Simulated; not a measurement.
Single-point calculation, with input and output: TaN (part 1 of 2)

TaN (P6/mmm, 6 atoms in the cell), computed with DFT, PBE, plane waves, PAW, Ueff = 2 eV on Ta d, spin-polarised.

The structure derives from an entry of the Crystallography Open Database. Figures and captions count atoms from 1; the log counts them from 0 in places.

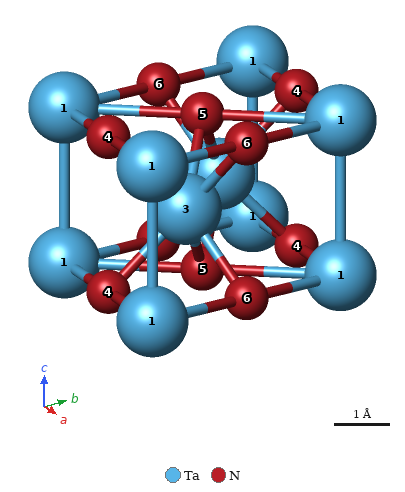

Fig. 1: The input geometry (ball-and-stick view of the cell of the calculation, seen slightly off an axis; atoms are numbered from 1 in the order of the input). An atom can appear more than once, as a periodic image.

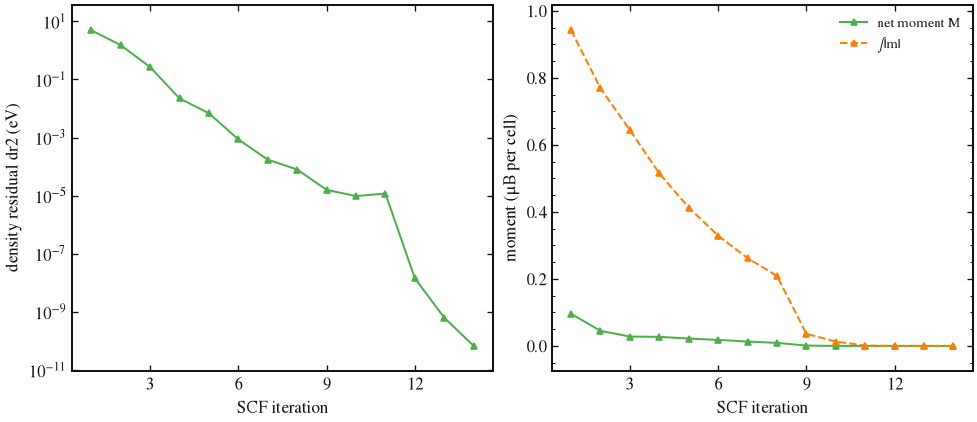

Fig. 2: Convergence of the self-consistent field: density residual dr2 and magnetic moment against the SCF iteration. The residual falls almost steadily, with no more than small rises. The net moment stays at 0.0 μB per cell, and ∫|m| falls to zero.

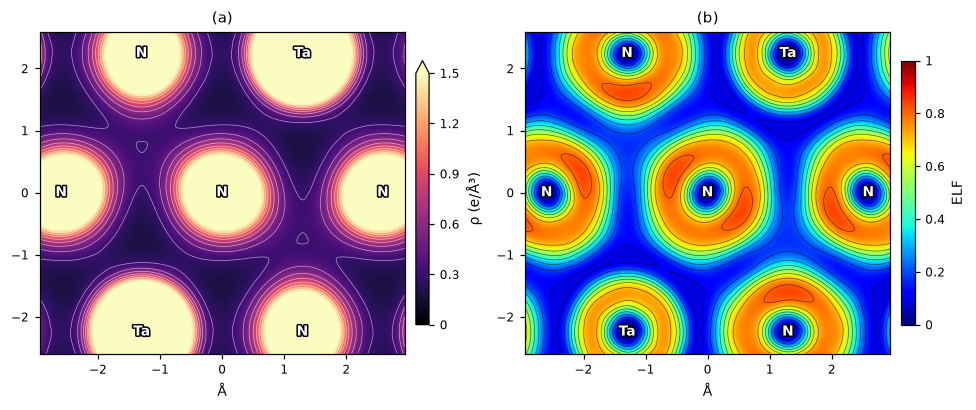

Fig. 3: (a) valence pseudo-density; (b) electron localisation function on the (001) plane of the conventional cell. Atoms in the plane: Ta and N. Away from the nuclei the density in this plane falls to 0.18 e/Å³ at its lowest. The strong features right at Ta lie inside the PAW spheres (semicore, d or f shells) and say nothing about bonding. The fields are those of the smooth PAW valence density.

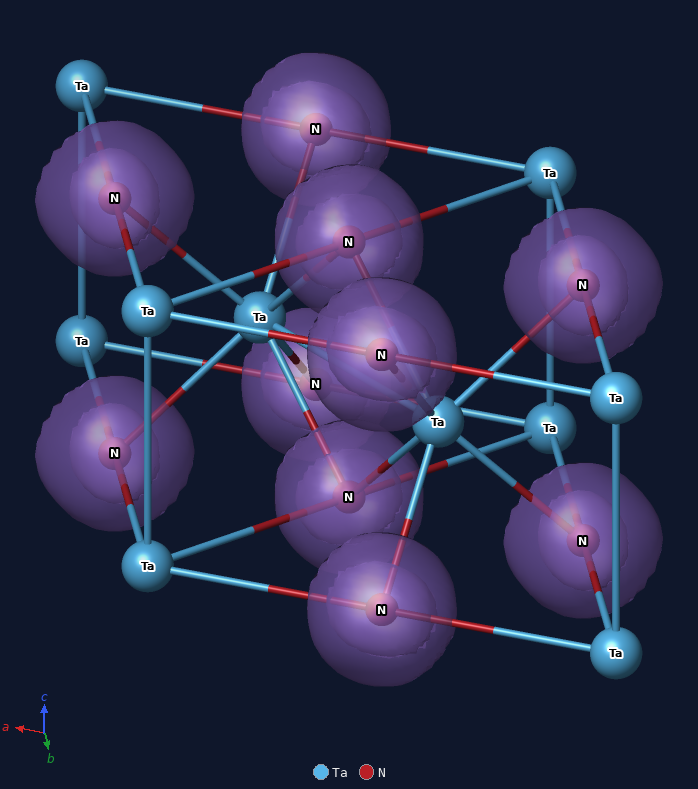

Fig. 4: Isosurface of the electron localisation function at 0.75 (purple), seen at an oblique angle. Only the valence region is drawn (cores and ρ < 0.01 e/Å³ removed). Sticks mark near contacts. The outline is the cell set on symmetry axes. Along the contacts the grid gives the following. Ta–N (2.09 Å): the ELF is about 0.25 at the midpoint. Ta–Ta (2.91 Å): the ELF is about 0.40 at the midpoint.

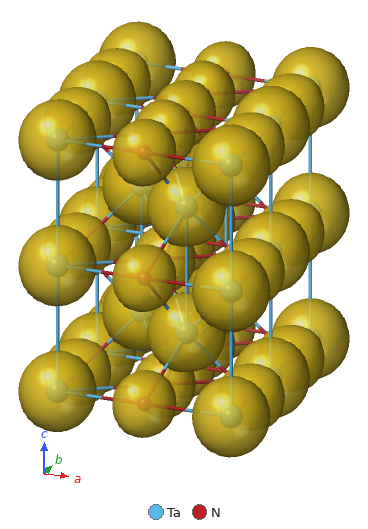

Fig. 5: Isosurface of the valence pseudo-density at 1 e/Å³ (yellow), seen slightly off an axis. Sticks mark near contacts. The outline is the cell set on symmetry axes. At this value the density breaks into separate islands; it holds about 65 % of the electrons treated as valence (semicore included). It is pinched off along the Ta–N (2.09 Å), Ta–Ta (2.91 Å) and Ta–Ta (2.99 Å) contacts. On the grid the lowest density along these lines, outside the cores, is 0.73 e/Å³ (Ta–N, 2.09 Å), 0.33 e/Å³ (Ta–Ta, 2.91 Å) and 0.26 e/Å³ (Ta–Ta, 2.99 Å).

The input that produced these results follows, with the program's output.

### Input file
```yaml
crystal:
  lattice:
    - [5.180346349916, 0.0, 0.0]
    - [-2.590173174958, 4.486311539429, 0.0]
    - [0.0, 0.0, 2.913227769774]
  atoms:
    - { symbol: Ta, position: [3.872240925038e-35, 5.268233766796e-36, 0.0], spin: 2.0 }
    - { symbol: Ta, position: [0.3333333333333, 0.6666666666667, 0.5], spin: -2.0 }
    - { symbol: Ta, position: [0.6666666666667, 0.3333333333333, 0.5], spin: -2.0 }
    - { symbol: "N", position: [0.5, -2.047723372253e-37, 0.0] }
    - { symbol: "N", position: [0.5, 0.5, 0.0] }
    - { symbol: "N", position: [0.0, 0.5, 0.0] }
basis:
  ecutwfc: 420
  ecutrho_ratio: 4
  xc_grid: 2
kpoints:
  mp_grid: { grid: [6, 6, 8] }
hamiltonian:
  xc: pbe
  hubbard: { sites: [{ species: Ta, l: d, u_eff: 2.0 }], double_counting: amf }
scf:
  occupations: { method: gaussian, width: 0.05 }
output:
  forces: true
  stress: true
  write_density: true
  write_potential: true
  elf: true
  volumetric_format: npy
magnetization:
  spin_polarized: true
```

Launched with:
```bash
dft run input.yaml --threads 4 --pin off --max-ram 8192MiB --backend cpu --events-out ev --progress --plain --runs-dir out
```

### Output
```
Ta: projections on atomic orbitals take those of the free atom [Kr 4d10 4f14] 5s2 5p6 5d3 6s2, of charge +0.00 (hamiltonian.pseudopotentials.projection_atoms); the dataset's partial waves leave at most 6.0e-5 of an orbital's norm unspanned inside its sphere
N: projections on atomic orbitals take those of the free atom [He] 2s2 2p3, of charge +0.00 (hamiltonian.pseudopotentials.projection_atoms); the dataset's partial waves leave at most 9.3e-9 of an orbital's norm unspanned inside its sphere
Engine: dft, aarch64-unknown-linux-gnu
Pseudopotentials: kind: paw
Pseudopotential: Ta, paw, valence charge 13, recommended cutoff 420 eV (normal), Ta.paw
Pseudopotential: N, paw, valence charge 5, recommended cutoff 420 eV (normal), N.paw
Functional definition: PBE
  parameter kappa = 0.804
  parameter beta = 0.06672455060314922
  exchange = pbe_x(kappa = kappa, mu = beta*pi^2/3)
  correlation = pbe_c(beta = beta)
Crystal: 6 atoms, lattice volume = 67.705 Å³
Basis set: ecut = 420 eV, 1287 PW (Γ), exchange–correlation on 72×72×40 points (8 copies of the dense FFT grid, shifted against one another)
Bands: 36, of which v1, the nominal top of the filled ones, is band 27 counted from 1 (26 counted from 0)
Symmetry: 24 space group operations
Space group: P6/mmm (ITA 191), of the structure as read, at distance tolerance 4.1e-5 Å
Magnetic group: BNS 191.233 (UNI 1463), of the structure as read, at distance tolerance 4.1e-5 Å
k-points: 35 of 288
Non-local potential: Ta, projectors of the file, l = 0: 3, l = 1: 2, l = 2: 2, l = 3: 1
Non-local potential: N, projectors of the file, l = 0: 2, l = 1: 2, l = 2: 1
PAW form: soft (Blöchl's): semilocal exchange-correlation on the pseudo side does not see the compensation charge
PAW one-centre angular grid: Ta, 590 points (default); XC on 64 Gauss nodes
PAW one-centre angular grid: N, 110 points (default); XC on 64 Gauss nodes
Initial density: superposition of atomic densities (chi_scale 0.1, normalization cell, long waves kept (reshape's long-wave potential 0.02 eV rms))
Starting moments: Σ|m| = 6 μB on 3 of 6 sites
Initial wavefunctions: pseudopotential atomic-orbital guess
Functional: x = pbe(κ = 0.804, μ = 0.2195149727645171), c = pbe(β = 0.06672455060314922)
```

Cost: the run behind this (6 atoms in its input) took 6.3 s of wall time on 4 threads of Arm Neoverse V1, with a peak memory of 0.53 GiB. The host was shared with other jobs. The program was a development build.
